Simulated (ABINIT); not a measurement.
# Beyond one shot: Ba2H3I (P-3m1)

Wanted: G0W0 and self-consistent gaps of Ba2H3I (P-3m1), with the cost of the cycles.

Calculated with ABINIT 10.8.3; LDA and many-body steps on it, plane waves.

## (1) Set-up

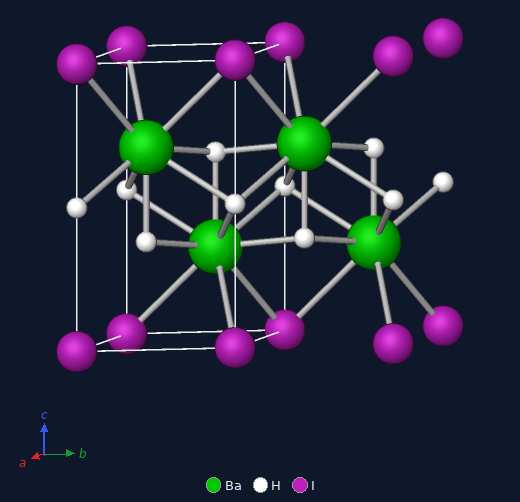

Start, viewed slightly off an axis; barium green, hydrogen white, iodine pink. 1×2×1 cells are drawn. Bonds to atoms that aren't drawn are left out. Some periodic images of atoms are drawn too.

Coordinates:

```cif
data_structure
_symmetry_space_group_name_H-M 'P 1'
_symmetry_Int_Tables_number 1
_cell_length_a 4.5364
_cell_length_b 4.5364
_cell_length_c 8.1196
_cell_angle_alpha 90.000
_cell_angle_beta 90.000
_cell_angle_gamma 120.000
_cell_volume 144.71
loop_
_atom_site_label
_atom_site_type_symbol
_atom_site_fract_x
_atom_site_fract_y
_atom_site_fract_z
_atom_site_occupancy
Ba1 Ba 0.66667 0.33333 0.68472 1
Ba2 Ba 0.33333 0.66667 0.31528 1
H3 H 0.66667 0.33333 0.35610 1
H4 H 0.33333 0.66667 0.64390 1
H5 H 0.00000 0.00000 0.50000 1
I6 I 0.00000 0.00000 0.00000 1
```

The cell and positions are those that the Materials Project relaxed with its own functionals (PBE, PBE+U or r2SCAN), kept fixed. Spin-orbit coupling is left out unless a step names it.

## (2) Empty states on the mesh, 3×3×1 mesh, 120 bands

This step: ABINIT 10.8.3; DFT, LDA, plane waves, norm-conserving pseudopotentials.

The sums over transitions need many empty states on a uniform mesh; this step solves for them.

Input file run.abi:

```
acell 3*1.0 Angstrom
rprim 
  4.536403231722 0.000000000020 0.000000000000
  -2.268201615878 3.928640440471 0.000000000000
  0.000000000000 0.000000000000 8.119554120000
ntypat 3
znucl 56 1 53
natom 6
typat 1 1 2 2 2 3
xred 
  0.666666666667 0.333333333333 0.684719380000
  0.333333333333 0.666666666667 0.315280620000
  0.666666666667 0.333333333333 0.356100520000
  0.333333333333 0.666666666667 0.643899480000
  0.000000000000 0.000000000000 0.500000000000
  0.000000000000 0.000000000000 0.000000000000
pp_dirpath "pseudos"
pseudos "Ba.upf, H.upf, I.upf"
ecut 31
ngkpt 3 3 1
nshiftk 1
shiftk 0 0 0
kptopt 1
chksymbreak 0
iscf -2
irdden 1
istwfk *1
nband 120
nbdbuf 10
tolwfr 1e-09
nstep 60
prtvol 0
indata_prefix "in"
outdata_prefix "out"
tmpdata_prefix "tmp"
```

Started as:

```bash
OMP_NUM_THREADS=1 mpirun -n 4 abinit run.abi > log
```

Numbers of over 12 decimals in the logs are rounded to 6 here.

Output:

```text
.Version 10.8.3 of ABINIT. v10.8.2 released Aug 2026.

 Symmetries : space group P-3 m 1 (#164); Bravais hP (primitive hexag.)
[... echo of the input left out ...]
== DATASET  1 ==================================================================
-   mpi_nproc: 4, omp_nthreads: 1 (-1 if OMP is not activated)
-    --> not optimal distribution: autoparal keyword recommended in input file <--

--- !DatasetInfo
iteration_state: {dtset: 1, }
dimensions: {natom: 6, nkpt: 3, mband: 120, nsppol: 1, nspinor: 1, nspden: 1, mpw: 8061, }
cutoff_energies: {ecut:  31.0, pawecutdg:  -1.0, }
[...]
1.39699    1.42267    1.45130    1.45130    1.46757    1.47881    1.50157    1.50157
   1.51135    1.51287    1.51287    1.52770    1.52773    1.55191    1.55304    1.56295
 prteigrs : prtvol=0 or 1, do not print more k-points.

== END DATASET(S) ==============================================================
================================================================================

 -outvars: echo values of variables after computation  --------
            nband         120
             nkpt           3
          spgroup         164
 [... the other variables as echoed above ...]

 Calculation completed.
```

Elapsed: 42 s, on 4 MPI ranks of Arm Neoverse V1, shared host; peak memory 0.38 GiB; 2.8 min of CPU time.

Numbers from this step:

* gap: 2.309 eV
* k of the valence top: 0, 0, 0
* k of the conduction bottom: 0.3333, 0.3333, 0
* least direct gap: 2.472 eV
* k points computed: 3
* lowest point of the top converged band, above the valence top: 36.35 eV

On this mesh the gap is 2.309 eV.

The density comes from a self-consistent run that is not shown.

## (3) Screening, 3×3×1 mesh, 110 bands, screening to 106.1 eV

The RPA dielectric matrix is built and inverted for each q.

This step: RPA screening on LDA, plane waves, norm-conserving pseudopotentials.

Edit run.abi of step 2 so:

```diff
@@ -24,10 +24,11 @@
 chksymbreak 0
-iscf -2
-irdden 1
 istwfk *1
-nband 120
-nbdbuf 10
-tolwfr 1e-09
-nstep 60
-prtvol 0
+occopt 1
+irdwfk 1
+optdriver 3
+nband 110
+ecuteps 3.9
+inclvkb 2
+awtr 1
+symchi 1
 indata_prefix "in"
```

Output:

```text
.Version 10.8.3 of ABINIT. v10.8.2 released Aug 2026.

 Symmetries : space group P-3 m 1 (#164); Bravais hP (primitive hexag.)
[... echo of the input left out ...]
== DATASET  1 ==================================================================
-   mpi_nproc: 4, omp_nthreads: 1 (-1 if OMP is not activated)

--- !DatasetInfo
iteration_state: {dtset: 1, }
dimensions: {natom: 6, nkpt: 3, mband: 110, nsppol: 1, nspinor: 1, nspden: 1, mpw: 8061, }
cutoff_energies: {ecut:  31.0, pawecutdg:  -1.0, }
electrons: {nelect:   3.00000000E+01, charge:   0.00000000E+00, occopt:   1.00000000E+00, tsmear:   1.00000000E-02, }

 SCREENING: Calculation of the susceptibility and dielectric matrices

 Based on a program developped by R.W. Godby, V. Olevano, G. Onida, and L. Reining.
 Incorporated in ABINIT by V. Olevano, G.-M. Rignanese, and M. Torrent.
.Using double precision arithmetic ; gwpc =  8

[... cell and pseudopotentials left out ...]
--------------------------------------------------------------------------------

 ==== K-mesh for the wavefunctions ====
 Number of points in the irreducible wedge :     3
[... list of points left out ...]
 Together with 12 symmetry operations and time-reversal symmetry
 yields     9 points in the full Brillouin Zone.

 ==== Q-mesh for the screening function ====
 Number of points in the irreducible wedge :     3
[... list of points left out ...]
 Together with 12 symmetry operations and time-reversal symmetry
 yields     9 points in the full Brillouin Zone.

 setmesh: FFT mesh size selected  =    25x   25x   54
          total number of points  =        33750

 vcoul_init : cutoff-mode = AUXILIARY_FUNCTION
 q-points for optical limit:   1
     1)      0.000010    0.000020    0.000030

- screening: taking advantage of time-reversal symmetry
- Maximum band index for partially occupied states nbvw = 15
- Remaining bands to be divided among processors   nbcw = 95
- Number of bands treated by each node ~23

 Number of electrons calculated from density =   30.0000; Expected =   30.0000
 average of density, n =  0.030721
 r_s =    1.9807
 omega_plasma =   16.9073 [eV]

 calculating chi0 at frequencies [eV] :
  1    0.000000E+00    0.000000E+00
  2    0.000000E+00    1.690732E+01

--------------------------------------------------------------------------------
  q-point number  1        q = ( 0.000000, 0.000000, 0.000000) [r.l.u.]
--------------------------------------------------------------------------------
[... chi0 elements left out ...]
 For q-point:  0.000010 0.000020 0.000030
  dielectric constant =   4.9588
  dielectric constant without local fields =   5.6702

  Average fulfillment of the sum rule on Im[epsilon] for q-point    1 :     84.36  [%]
[... wings left out ...]
  q-point number  2        q = ( 0.333333, 0.000000, 0.000000) [r.l.u.]
--------------------------------------------------------------------------------
[... chi0 elements left out ...]
  Average fulfillment of the sum rule on Im[epsilon] for q-point    2 :     89.00  [%]

 [... 1 further q-points ...]
```

Run time: 14 s. Hardware: 4 MPI ranks; peak memory 0.8 GiB.

Numbers from this step:

```
ε∞ with local fields, on this mesh, along the program's q direction : 4.959
the same without local fields                                       : 5.670
plasma frequency                                                    : 16.91 eV
plane waves in the screening matrix                                 : 361
```

Local fields lower ε∞ by 13 %. On a Γ-centred mesh this coarse the value itself is usually too large, while a short band sum pulls it down.

## (4) G0W0

The self-energy is evaluated for the states that the input lists, and the levels follow from it, in one-shot runs by the linearised quasiparticle equation.

This step: G0W0 on LDA, plane waves, norm-conserving pseudopotentials.

Edit run.abi of step 3 so:

```diff
@@ -27,8 +27,17 @@
 irdwfk 1
-optdriver 3
+optdriver 4
 nband 110
+gwcalctyp 0
+ecutsigx 31
+symsigma 1
+nkptgw 2
+kptgw 
+  0.0000000000 0.0000000000 0.0000000000
+  0.3333333333 0.3333333333 0.0000000000
+bdgw 
+  14 18
+  14 17
 ecuteps 3.9
-inclvkb 2
-awtr 1
-symchi 1
+irdscr 1
+ppmodel 1
 indata_prefix "in"
```

Output:

```text
.Version 10.8.3 of ABINIT. v10.8.2 released Aug 2026.

 Symmetries : space group P-3 m 1 (#164); Bravais hP (primitive hexag.)
[... echo of the input left out ...]
== DATASET  1 ==================================================================
-   mpi_nproc: 4, omp_nthreads: 1 (-1 if OMP is not activated)

--- !DatasetInfo
iteration_state: {dtset: 1, }
dimensions: {natom: 6, nkpt: 3, mband: 110, nsppol: 1, nspinor: 1, nspden: 1, mpw: 8061, }
cutoff_energies: {ecut:  31.0, pawecutdg:  -1.0, }
electrons: {nelect:   3.00000000E+01, charge:   0.00000000E+00, occopt:   1.00000000E+00, tsmear:   1.00000000E-02, }

 SIGMA: Calculation of the GW corrections

 Based on a program developped by R.W. Godby, V. Olevano, G. Onida, and L. Reining.
 Incorporated in ABINIT by V. Olevano, G.-M. Rignanese, and M. Torrent.
.Using double precision arithmetic ; gwpc =  8

[... cell and pseudopotentials left out ...]
--------------------------------------------------------------------------------

 ==== K-mesh for the wavefunctions ====
 Number of points in the irreducible wedge :     3
[... list of points left out ...]
 Together with 12 symmetry operations and time-reversal symmetry
 yields     9 points in the full Brillouin Zone.

 ==== Q-mesh for screening function ====
 Number of points in the irreducible wedge :     3
[... list of points left out ...]
 Together with 12 symmetry operations and time-reversal symmetry
 yields     9 points in the full Brillouin Zone.

 vcoul_init : cutoff-mode = AUXILIARY_FUNCTION
 q-points for optical limit:   1
     1)      0.000010    0.000020    0.000030
 setmesh: FFT mesh size selected  =    40x   40x   80
          total number of points  =       128000

 Number of electrons calculated from density =   30.0000; Expected =   30.0000
 average of density, n =  0.030721
 r_s =    1.9807
 omega_plasma =   16.9073 [eV]

 === KS Band Gaps ===
  >>>> For spin  1
   Minimum direct gap =   2.4719 [eV], located at k-point      :   0.0000  0.0000  0.0000
   Fundamental gap    =   2.3089 [eV], Top of valence bands at :   0.0000  0.0000  0.0000
                                       Bottom of conduction at :   0.3333  0.3333  0.0000
 SIGMA fundamental parameters:
 PLASMON POLE MODEL  1
 number of plane-waves for SigmaX                 8055
 number of plane-waves for SigmaC and W            361
 number of plane-waves for wavefunctions          8055
 number of bands                                   110
 number of independent spin polarizations            1
 number of spinorial components                      1
 number of k-points in IBZ                           3
 number of q-points in IBZ                           3
 number of symmetry operations                      12
 number of k-points in BZ                            9
 number of q-points in BZ                            9
 number of frequencies for dSigma/dE                 9
 frequency step for dSigma/dE [eV]                0.25
 number of omega for Sigma on real axis              0
 max omega for Sigma on real axis  [eV]           0.00
 zcut for avoiding poles [eV]                     0.10

 EPSILON^-1 parameters (SCR file):
 dimension of the eps^-1 matrix on file            361
 dimension of the eps^-1 matrix used               361
 number of plane-waves for wavefunctions          8055
 number of bands                                   110
 number of q-points in IBZ                           3
 number of frequencies                               2
 number of real frequencies                          1
 number of imag frequencies                          1

 matrix elements of self-energy operator (all in [eV])

 Perturbative Calculation

--- !SelfEnergy_ee
iteration_state: {dtset: 1, }
kpoint     : [   0.000,    0.000,    0.000, ]
spin       : 1
KS_gap     :    2.472
QP_gap     :    3.989
Delta_QP_KS:    1.517
data: !SigmaeeData |
     Band     E0 <VxcDFT>   SigX SigC(E0)      Z dSigC/dE  Sig(E)    E-E0       E
       14   1.709 -10.744 -13.929   2.296   0.773  -0.294 -11.431  -0.687   1.023
       15   3.886 -10.469 -13.064   1.774   0.775  -0.290 -11.106  -0.637   3.250
       16   6.358  -8.401  -3.923  -3.404   0.820  -0.220  -7.520   0.881   7.239
       17   6.437  -9.533  -4.745  -3.466   0.813  -0.230  -8.458   1.075   7.512
       18   6.437  -9.533  -4.745  -3.466   0.813  -0.230  -8.458   1.075   7.512

--- !SelfEnergy_ee
iteration_state: {dtset: 1, }
kpoint     : [   0.333,    0.333,    0.000, ]
spin       : 1
KS_gap     :    4.127
QP_gap     :    5.799
Delta_QP_KS:    1.672
data: !SigmaeeData |
     Band     E0 <VxcDFT>   SigX SigC(E0)      Z dSigC/dE  Sig(E)    E-E0       E
       14   2.068 -10.852 -14.136   2.367   0.772  -0.295 -11.559  -0.707   1.361
       15   2.068 -10.852 -14.136   2.367   0.772  -0.295 -11.559  -0.707   1.361
       16   6.195  -8.824  -4.202  -3.438   0.816  -0.226  -7.859   0.965   7.160
       17   6.195  -8.824  -4.202  -3.438   0.816  -0.226  -7.859   0.965   7.160

== END DATASET(S) ==============================================================
================================================================================

 -outvars: echo values of variables after computation  --------
           etotal      0.0000000000E+00
            nband         110
             nkpt           3
          spgroup         164
 [... the other variables as echoed above ...]

 Calculation completed.
```

Run time: 9.3 s. Hardware: 4 MPI ranks; peak memory 0.68 GiB.

Numbers from this step:

```
G0W0 gap on the points computed              : 3.91 eV
starting gap on the mesh                     : 2.309 eV
k of the valence top                         : 0, 0, 0
k of the conduction bottom                   : 0.3333, 0.3333, 0
Z at the valence top                         : 0.775
Z at the conduction bottom                   : 0.816
least direct G0W0 gap on the computed points : 3.989 eV
```

The gap on the mesh goes from 2.31 eV to 3.91 eV, a correction of +1.60 eV.

## (5) evGW0, cycle 1

This step: evGW0 on LDA, plane waves, norm-conserving pseudopotentials.

Edit run.abi of step 4 so:

```diff
@@ -29,12 +29,14 @@
 nband 110
-gwcalctyp 0
+gwcalctyp 10
 ecutsigx 31
 symsigma 1
-nkptgw 2
+nkptgw 3
 kptgw 
   0.0000000000 0.0000000000 0.0000000000
+  0.3333333333 0.0000000000 0.0000000000
   0.3333333333 0.3333333333 0.0000000000
 bdgw 
-  14 18
-  14 17
+  10 23
+  10 23
+  10 23
 ecuteps 3.9
```

Output:

```text
.Version 10.8.3 of ABINIT. v10.8.2 released Aug 2026.

 Symmetries : space group P-3 m 1 (#164); Bravais hP (primitive hexag.)
[... echo of the input left out ...]
== DATASET  1 ==================================================================
-   mpi_nproc: 4, omp_nthreads: 1 (-1 if OMP is not activated)

--- !DatasetInfo
iteration_state: {dtset: 1, }
dimensions: {natom: 6, nkpt: 3, mband: 110, nsppol: 1, nspinor: 1, nspden: 1, mpw: 8061, }
cutoff_energies: {ecut:  31.0, pawecutdg:  -1.0, }
electrons: {nelect:   3.00000000E+01, charge:   0.00000000E+00, occopt:   1.00000000E+00, tsmear:   1.00000000E-02, }

 SIGMA: Calculation of the GW corrections

 Based on a program developped by R.W. Godby, V. Olevano, G. Onida, and L. Reining.
 Incorporated in ABINIT by V. Olevano, G.-M. Rignanese, and M. Torrent.
.Using double precision arithmetic ; gwpc =  8

[... cell and pseudopotentials left out ...]
--------------------------------------------------------------------------------

 ==== K-mesh for the wavefunctions ====
 Number of points in the irreducible wedge :     3
[... list of points left out ...]
 Together with 12 symmetry operations and time-reversal symmetry
 yields     9 points in the full Brillouin Zone.

 ==== Q-mesh for screening function ====
 Number of points in the irreducible wedge :     3
[... list of points left out ...]
 Together with 12 symmetry operations and time-reversal symmetry
 yields     9 points in the full Brillouin Zone.

 vcoul_init : cutoff-mode = AUXILIARY_FUNCTION
 q-points for optical limit:   1
     1)      0.000010    0.000020    0.000030
 setmesh: FFT mesh size selected  =    40x   40x   80
          total number of points  =       128000

 Number of electrons calculated from density =   30.0000; Expected =   30.0000
[...]
--- !SelfEnergy_ee
iteration_state: {dtset: 1, }
kpoint     : [   0.333,    0.000,    0.000, ]
spin       : 1
KS_gap     :    4.219
QP_gap     :    5.835
Delta_QP_KS:    1.616
data: !SigmaeeData |
     Band     E_DFT   <VxcDFT>   E(N-1)  <Hhartree>   SigX  SigC[E(N-1)]    Z     dSigC/dE  Sig[E(N)]  DeltaE  E(N)_pert E(N)_diago
[...]
--- !SelfEnergy_ee
iteration_state: {dtset: 1, }
kpoint     : [   0.333,    0.333,    0.000, ]
spin       : 1
KS_gap     :    4.127
QP_gap     :    5.799
Delta_QP_KS:    1.672
data: !SigmaeeData |
     Band     E_DFT   <VxcDFT>   E(N-1)  <Hhartree>   SigX  SigC[E(N-1)]    Z     dSigC/dE  Sig[E(N)]  DeltaE  E(N)_pert E(N)_diago
[...]
22     9.806    -8.982     9.806    18.788    -4.156    -3.613     0.814    -0.228    -7.994     0.988    10.794    11.019
       23     9.806    -8.982     9.806    18.788    -4.156    -3.613     0.814    -0.228    -7.994     0.988    10.794    11.019

 New Fermi energy :        1.918999E-01 Ha ,    5.221862E+00 eV

 === QP Band Gaps ===
  >>>> For spin  1
   Minimum direct gap =   4.3673 [eV], located at k-point      :   0.0000  0.0000  0.0000
   Fundamental gap    =   4.3130 [eV], Top of valence bands at :   0.0000  0.0000  0.0000
                                       Bottom of conduction at :   0.3333  0.3333  0.0000

 writing QP data on file : out_QPS

 Convergence of QP corrections
 >>>>> For spin  1 <<<<<
.  kptgw no:  1; Maximum DeltaE = (   0.000   0.000) for band index:  8
.  kptgw no:  2; Maximum DeltaE = (  -0.722  -0.000) for band index: 14
.  kptgw no:  3; Maximum DeltaE = (  -0.850   0.000) for band index: 11

== END DATASET(S) ==============================================================
================================================================================

 -outvars: echo values of variables after computation  --------
           etotal      0.0000000000E+00
            nband         110
             nkpt           3
          spgroup         164
 [... the other variables as echoed above ...]

 Calculation completed.
```

Run time: 39 s. Hardware: 4 MPI ranks; peak memory 1.1 GiB.

This step gave:

- quasiparticle gap on the points computed: 4.313 eV
- gap of the density functional on the mesh: 2.309 eV
- k of the valence top: 0, 0, 0
- k of the conduction bottom: 0.3333, 0.3333, 0
- Z at the valence top: 0.775
- Z at the conduction bottom: 0.816
- least direct quasiparticle gap on the computed points: 4.368 eV

Against G0W0 in ABINIT (3×3×1 mesh, 110 bands, screening to 106.1 eV, Godby-Needs plasmon pole), the gap moves by +0.403 eV. This first cycle still uses the starting levels; it takes the full correction, at all points of the mesh, and its linearised value is 3.910 eV.

## (6) evGW0, cycle 2

The corrected levels of the last cycle go back in.

Edit run.abi of step 5 so:

```diff
@@ -44,2 +44,3 @@
 ppmodel 1
+irdqps 1
 indata_prefix "in"
```

Output:

```text
.Version 10.8.3 of ABINIT. v10.8.2 released Aug 2026.

 Symmetries : space group P-3 m 1 (#164); Bravais hP (primitive hexag.)
[... echo of the input left out ...]
== DATASET  1 ==================================================================
-   mpi_nproc: 4, omp_nthreads: 1 (-1 if OMP is not activated)

--- !DatasetInfo
iteration_state: {dtset: 1, }
dimensions: {natom: 6, nkpt: 3, mband: 110, nsppol: 1, nspinor: 1, nspden: 1, mpw: 8061, }
cutoff_energies: {ecut:  31.0, pawecutdg:  -1.0, }
[...]
Convergence of QP corrections
 >>>>> For spin  1 <<<<<
.  kptgw no:  1; Maximum DeltaE = (   0.049   0.000) for band index: 13
.  kptgw no:  2; Maximum DeltaE = (   0.060   0.002) for band index: 14
.  kptgw no:  3; Maximum DeltaE = (   0.072   0.000) for band index: 11

== END DATASET(S) ==============================================================
================================================================================

 -outvars: echo values of variables after computation  --------
           etotal      0.0000000000E+00
            nband         110
             nkpt           3
          spgroup         164
 [... the other variables as echoed above ...]

 Calculation completed.
```

The job ended after 38 s (4 MPI ranks; peak memory 1.1 GiB; 2.5 min of CPU time).

Numbers from this step:

```
quasiparticle gap on the points computed              : 4.140 eV
gap of the density functional on the mesh             : 2.309 eV
k of the valence top                                  : 0, 0, 0
k of the conduction bottom                            : 0.3333, 0.3333, 0
least direct quasiparticle gap on the computed points : 4.199 eV
```

Against the cycle before, the gap moves by −0.173 eV.

(Part 1 of 3 ends here.)

[Paths, hosts, dates, memory and timing lines, banners, echoed tables and standing remarks are left out of the program output.]

[Logs are printed without paths, hosts, clocks, repeated set-up lines and the standing remarks that a program may print on its own settings, such as how far it seeks lower states.]

[Runs of the session that timed out or met a known fault of the program may be left out.]

[Hosts, paths, dates, database ids (printed as entryN), source tags and the programs' standing remarks are cut or masked in the printed files.]

[G0W0 gaps are taken among the corrected bands and points alone; a level outside them can change the order at an edge.]

[Where the unnamed code stands beside ABINIT at settings called matched, ABINIT's density can come from a denser mesh and the files from another edition; pairs whose starting gaps differed by over 0.03 eV were left out, so agreement reads better than it is.]
